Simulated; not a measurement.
# CHClGe (singlet): correlated methods under varied settings at a displaced geometry (v2)

Aim: run CHClGe (singlet) at one geometry under a spread of methods and options, and see what each costs and gives.

Program: an electronic-structure code, Gaussian basis. Level of theory: the settings change from run to run. These are calculated values, not measurements.

20 further runs of the same task are left out: 12 that didn't finish, 8 set aside as unsound or not needed.

## (1) The geometry

The geometry is a PBE0/def2-TZVP stationary point (not a proven minimum) with its atoms shifted at random (size 0.100 Å). No spin-orbit coupling is included. The filled d shell of Ge may be among the frozen orbitals whatever the setting's name suggests; the logs give the count.

4 atoms, charge 0, spin multiplicity 1.

Atoms are counted from 1 here; the program's logs count them from 0.

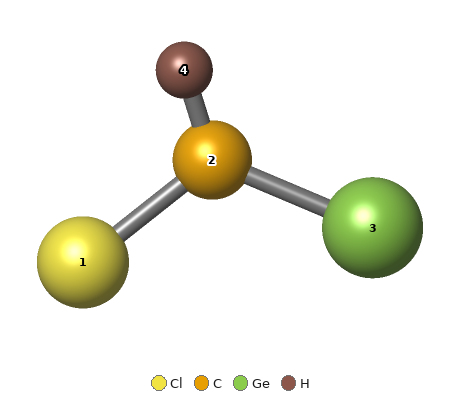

The geometry (chlorine yellow, carbon amber, germanium green, hydrogen brown); atoms are numbered from 1 in the order of the file.

## (2) HF/6-31G*

The input, in.yaml:

```yaml
crystal:
  periodic: [false, false, false]
  atoms:
    - {symbol: Cl, position_ang: [0.069326, -0.160750, 1.995856]}
    - {symbol: C, position_ang: [-0.095548, 0.781909, 0.546556]}
    - {symbol: Ge, position_ang: [-0.018928, -0.075324, -1.074773]}
    - {symbol: H, position_ang: [0.064181, 1.765281, 0.742045]}
basis:
  gaussian: {orbitals: "6-31G*"}
magnetization: {spin_polarized: false}
hamiltonian: {xc: hf}
accuracy: high
output: {orbitals: {seedname: orbitals}}
```

Run with:

```bash
dft run in.yaml --threads 1 --pin off --events-out ev --progress --plain --max-ram 2393MiB
```

The program printed:

```text
Functional definition: HF
  name "HF"
  cite "Fock, Z. Phys. 61, 126 (1930) doi:10.1007/BF01340294"
  parent pbe
  exchange = exact_x
  correlation = 0
1350 factors; integrals over basis functions are off by at most 4.4e-9 eV
mean field evaluation 1: about -70011.3481 eV, gradient 1.9e1 eV
mean field evaluation 2: about -70011.3938 eV, gradient 1.9e1 eV
mean field evaluation 4: about -70012.7887 eV, gradient 3.0e0 eV
mean field evaluation 8: about -70012.8369 eV, gradient 1.6e-1 eV
mean field evaluation 16: about -70012.8371 eV, gradient 1.5e-8 eV
mean field -70012.83714353 eV, -2572.9243086192 hartree, gradient 1.5e-8 eV, S^2 0.000000; 0 other end points of the search recorded, 0 dependent functions left out
reference -70012.83714353 eV, -2572.9243086192 hartree; 28, 28 occupied and 43, 43 virtual orbitals, 1350 factors
Total energy: -70012.83714353 eV, -2572.9243086192 hartree
```

Run time: 9 s. Hardware: 1 thread of Intel Xeon at 2.50GHz, shared host.

## (3) NEVPT2(6,3)/6-31G

in.yaml, as its differences from that of step 2:

```diff
@@ -8,6 +8,3 @@
 basis:
-  gaussian: {orbitals: "6-31G*"}
-magnetization: {spin_polarized: false}
-hamiltonian: {xc: hf}
-accuracy: high
-output: {orbitals: {seedname: orbitals}}
+  gaussian: {orbitals: 6-31G}
+correlation: {method: sc_nevpt2, electrons: valence, active_space: {window: {electrons: 6, orbitals: 3}}}
```

The command is unchanged.

The program printed:

```text
Functional definition: HF
  name "HF"
  cite "Fock, Z. Phys. 61, 126 (1930) doi:10.1007/BF01340294"
  parent pbe
  exchange = exact_x
  correlation = 0
552 factors; integrals over basis functions are off by at most 4.9e-4 eV
mean field evaluation 1: about -70009.1943 eV, gradient 1.7e1 eV
mean field evaluation 2: about -70009.2758 eV, gradient 1.7e1 eV
mean field evaluation 4: about -70010.4361 eV, gradient 2.2e0 eV
mean field evaluation 8: about -70010.4692 eV, gradient 1.4e-3 eV
mean field -70010.46923141 eV, -2572.8372894538 hartree, gradient 2.5e-6 eV, S^2 0.000000; 0 other end points of the search recorded, 0 dependent functions left out; unrestricted orbitals would lower it
reference -70010.46923141 eV, -2572.8372894538 hartree; 28, 28 occupied and 25, 25 virtual orbitals, 552 factors
state -70010.46923141 eV, -2572.8372894538 hartree
state -70010.46923141 eV, -2572.8372894538 hartree; corrected -70019.49118857 eV, -2573.1688402642 hartree
WARN: 3 active orbitals are nearly empty or full. The corrections depend on them more than the energy does, and are more stable in an active space without them
Total energy: -70019.49118857 eV, -2573.1688402642 hartree
```

Wall time 13 s (1 thread of Intel Xeon at 2.50GHz, shared host).

From the report: 1 determinant; active occupations 2.00, 2.00, 2.00. The report marks this result as in doubt.

## (4) CASCI(4,6)/STO-3G

in.yaml, as its differences from that of step 3:

```diff
@@ -8,3 +8,3 @@
 basis:
-  gaussian: {orbitals: 6-31G}
-correlation: {method: sc_nevpt2, electrons: valence, active_space: {window: {electrons: 6, orbitals: 3}}}
+  gaussian: {orbitals: STO-3G}
+correlation: {active_space: {window: {electrons: 4, orbitals: 6}, fixed_orbitals: true}}
```

Launched as before.

The program printed:

```text
Functional definition: HF
  name "HF"
  cite "Fock, Z. Phys. 61, 126 (1930) doi:10.1007/BF01340294"
  parent pbe
  exchange = exact_x
  correlation = 0
355 factors; integrals over basis functions are off by at most 5.0e-5 eV
mean field evaluation 1: about -69230.3766 eV, gradient 9.9e0 eV
mean field evaluation 2: about -69230.4323 eV, gradient 9.9e0 eV
mean field evaluation 4: about -69231.0465 eV, gradient 8.7e-1 eV
mean field evaluation 8: about -69231.0506 eV, gradient 9.0e-3 eV
mean field -69231.05064958 eV, -2544.1941848804 hartree, gradient 1.7e-6 eV, S^2 0.000000; 0 other end points of the search recorded, 0 dependent functions left out
reference -69231.05064958 eV, -2544.1941848804 hartree; 28, 28 occupied and 5, 5 virtual orbitals, 355 factors
state -69232.57964009 eV, -2544.2503742453 hartree
Total energy: -69232.57964009 eV, -2544.2503742453 hartree
```

Wall time 1.5 s (1 thread of Intel Xeon at 2.50GHz, shared host).

From the report: 225 determinants; active occupations 1.97, 1.84, 0.16, 0.01, 0.01, 0.00.

## (5) CCSD on RHF/cc-pVDZ

in.yaml, as its differences from that of step 4:

```diff
@@ -8,3 +8,5 @@
 basis:
-  gaussian: {orbitals: STO-3G}
-correlation: {active_space: {window: {electrons: 4, orbitals: 6}, fixed_orbitals: true}}
+  gaussian: {orbitals: cc-pVDZ}
+magnetization: {spin_polarized: false}
+correlation: {method: ccsd, electrons: all}
+accuracy: high
```

Launched as before.

The program printed, shortened:

```text
Functional definition: HF
  name "HF"
  cite "Fock, Z. Phys. 61, 126 (1930) doi:10.1007/BF01340294"
  parent pbe
[...]
1380 factors; integrals over basis functions are off by at most 4.4e-9 eV
[...]
mean field -70020.44665975 eV, -2573.2039531824 hartree, gradient 1.2e-8 eV, S^2 0.000000; 0 other end points of the search recorded, 0 dependent functions left out; unrestricted orbitals would lower it
[...]
reference -70020.44665975 eV, -2573.2039531824 hartree; 28, 28 occupied and 36, 36 virtual orbitals, 1380 factors
second order -10.32246997 eV of doubles, -0.00000000 eV of singles
cycle   1  -10.65123685 eV  change   -3.3e-1 eV  update   9.4e-2
[...]
cycle  25  -11.10241164 eV  change   -3.4e-9 eV  update   4.9e-9
Total energy: -70031.54907139 eV, -2573.6119592847 hartree
```

Wall time 43 s (1 thread of Intel Xeon at 2.50GHz, shared host); peak memory 0.34 GiB.

From the report: correlation -11.1024 eV; T1 0.008; largest double amplitude 0.16.

## (6) CCSD(T) on UHF/cc-pVDZ

in.yaml, as its differences from that of step 5:

```diff
@@ -9,4 +9,5 @@
   gaussian: {orbitals: cc-pVDZ}
-magnetization: {spin_polarized: false}
-correlation: {method: ccsd, electrons: all}
+magnetization: {spin_polarized: true, initial_magnetization: 0}
+correlation: {method: ccsd_t, electrons: valence}
 accuracy: high
+scf: {omitted_lower_state_checks: [cluster_reference]}
```

Launched as before.

The program printed, shortened:

```text
Functional definition: HF
  name "HF"
  cite "Fock, Z. Phys. 61, 126 (1930) doi:10.1007/BF01340294"
  parent pbe
[...]
1380 factors; integrals over basis functions are off by at most 4.4e-9 eV
[...]
mean field -70020.72634385 eV, -2573.2142313834 hartree, gradient 3.2e-8 eV, S^2 0.554306; 10 other end points of the search recorded, 0 dependent functions left out
15 core orbitals not correlated: weight in the atoms' cores, before any rotation towards them, 1.000 or more for the frozen orbitals, at most 0.000 for the correlated occupied ones
reference -70020.72634385 eV, -2573.2142313834 hartree; 13, 13 occupied and 36, 36 virtual orbitals, 1380 factors
second order -9.00915624 eV of doubles, -0.00000000 eV of singles
cycle   1  -9.60656485 eV  change   -6.0e-1 eV  update   1.1e-1
[...]
cycle  33  -10.34733717 eV  change    1.7e-9 eV  update   1.5e-9
perturbative correction -0.40122921 eV, -0.0147449016 hartree
Total energy: -70031.47491023 eV, -2573.6092339123 hartree
Checks for a lower state left out: cluster_reference
```

Wall time 74 s (1 thread of Intel Xeon at 2.50GHz, shared host); peak memory 0.36 GiB.

From the report: ⟨S²⟩ of the determinant 0.554 (pure singlet: 0.00); correlation -10.7486 eV; T1 0.053; largest double amplitude 0.17. The determinant is far from a pure spin state, so its energy mixes those of several spin states (harmless only where they are near-degenerate, as at dissociation).

## (7) The runs in one table

 † marks a result that the program doubts.

| level | correlated | functions | energy (eV) | time |
| --- | --- | --- | --- | --- |
| HF/6-31G* |  | 71 | -70012.8371 | 9 s |
| NEVPT2(6,3)/6-31G † | valence | 53 | -70019.4912 | 13 s |
| CASCI(4,6)/STO-3G |  | 33 | -69232.5796 | 1.5 s |
| CCSD on RHF/cc-pVDZ | all | 64 | -70031.5491 | 43 s |
| CCSD(T) on UHF/cc-pVDZ | valence | 64 | -70031.4749 | 74 s |

## (8) Outcome

```
quantity                         value
    runs                             5
quickest      CASCI(4,6)/STO-3G, 1.5 s
 slowest  CCSD(T) on UHF/cc-pVDZ, 74 s
```

In words: Total energies in different bases, with other cores or another treatment of relativity can't be set against each other. CCSD(T) on UHF/cc-pVDZ took 48 times as long as CASCI(4,6)/STO-3G; the jobs differ in more than the method.
